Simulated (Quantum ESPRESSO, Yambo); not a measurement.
TiO2 (Rutile), treated twice.

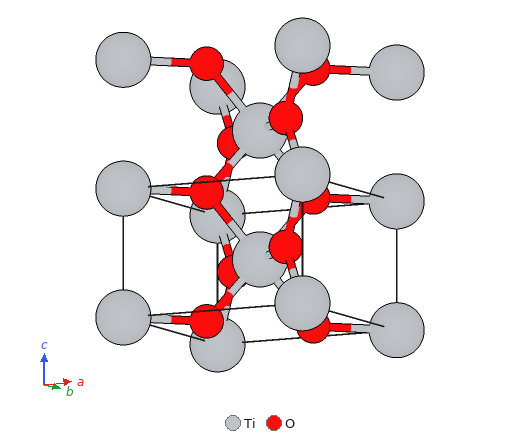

The structure (titanium light grey, oxygen red). 1×1×2 cells are drawn. Some periodic images of atoms are drawn too.

The structure is tetragonal, space group P4_2/mnm (No. 136). Conventional cell: a = 4.592 Å, b = 4.592 Å, c = 2.957 Å, α = 90.00°, β = 90.00°, γ = 90.00°. Nearest to Ti lie 6 O at 1.95 to 1.98 Å. Nearest to O lie 3 Ti at 1.95 to 1.98 Å. Farther neighbours and most contacts between anions are not listed.

```
Ti O
1.0
     4.59220    0.00000    0.00000
     0.00000    4.59220    0.00000
     0.00000    0.00000    2.95740
Ti O
2 4
Cartesian
  0.0000 0.0000 0.0000
  2.2961 2.2961 1.4787
  1.4004 1.4004 0.0000
  0.8957 3.6965 1.4787
  3.1918 3.1918 0.0000
  3.6965 0.8957 1.4787
```

The cell and positions come from the Crystallography Open Database and are kept as given unless a step says otherwise.

The first (Yambo, G0W0 on PBE, norm-conserving files, 4×4×6 mesh, 130 bands, screening to 136.1 eV, Godby-Needs plasmon pole) moved the gap on the mesh from 1.92 eV to 3.37 eV.

Question: What gap does the second give (Yambo, one-shot COHSEX on PBE, norm-conserving files, 4×4×6 mesh, 130 bands, screening to 136.1 eV, static)?

3.69 eV, that is +0.32 eV from the first. The static limit lacks the factor Z and usually overshoots.

In the one-shot COHSEX run levels were corrected at 1 k point alone, so a gap called «on the mesh» is the least over those, and an edge elsewhere would be missed.

Wall times in the study that this comes from, which may hold more runs than are used here (PBE, TiO2, 6 atoms, cutoff 76 Ry), all on 4 MPI ranks of Arm Neoverse V2, shared host:

| program | run | k-mesh | bands | wall time |
| --- | --- | --- | --- | --- |
| Quantum ESPRESSO's pw.x | SCF | 4×4×8 | – | 29 s |
| Quantum ESPRESSO's pw.x | states at fixed density | 4×4×6 | 284 | 94 s |

Each time is that of one step. Some steps read the files of earlier runs, which need not all be listed here.

[Paths, hosts, dates, memory and timing lines, banners, echoed tables and standing remarks are left out of the program output.]

[Logs are printed without paths, hosts, clocks, repeated set-up lines and the standing remarks that a program may print on its own settings, such as how far it seeks lower states.]

[Runs of the session that timed out or met a known fault of the program may be left out.]

[Hosts, paths, dates, database ids (printed as entryN), source tags and the programs' standing remarks are cut or masked in the printed files.]

[This study's Quantum ESPRESSO runs used version 7.5.]
